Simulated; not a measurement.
# Atoms in Rb₃Bi

Rb₃Bi in the cubic space group Fm3̄m; a = 8.636 Å. The picture shows the structure after relaxing cell and atoms with PBEsol with D3(BJ) dispersion.

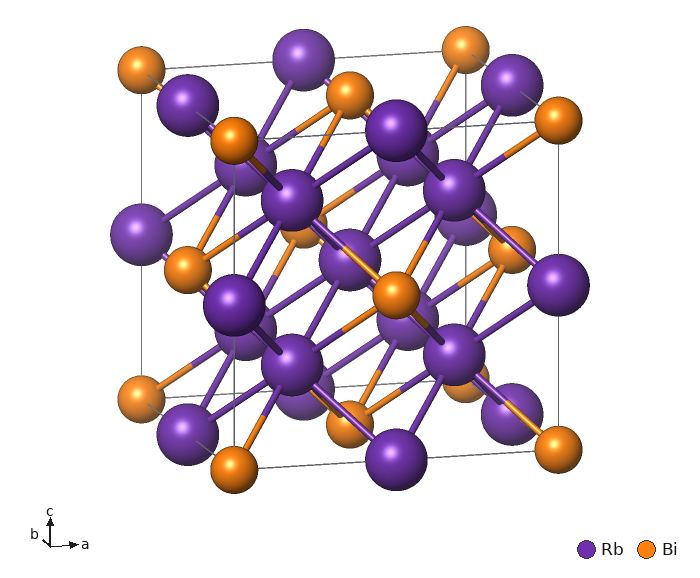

Thin lines mark the conventional cell.

Of the 12 Rb atoms in the cell, 8 have four Rb neighbours, 3.74 Å away, at the corners of a regular tetrahedron. The other 4 have eight Rb neighbours, 3.74 Å away, at the corners of a regular cube. Each Bi has eight Rb neighbours, 3.74 Å away, at the corners of a regular cube.

With 4 formula units in a cell of 644.0 Å³ the density is 4.80 g/cm³. The structure is taken as given: this run doesn't tell whether it is the form that the compound takes at room conditions.

Cost of the run (cell relaxation, PBEsol+D3(BJ), Rb3Bi, 4 atoms, k-mesh 8×8×8, cutoff 420 eV): 11 s of wall time on 4 threads of Arm Neoverse V1, shared host.
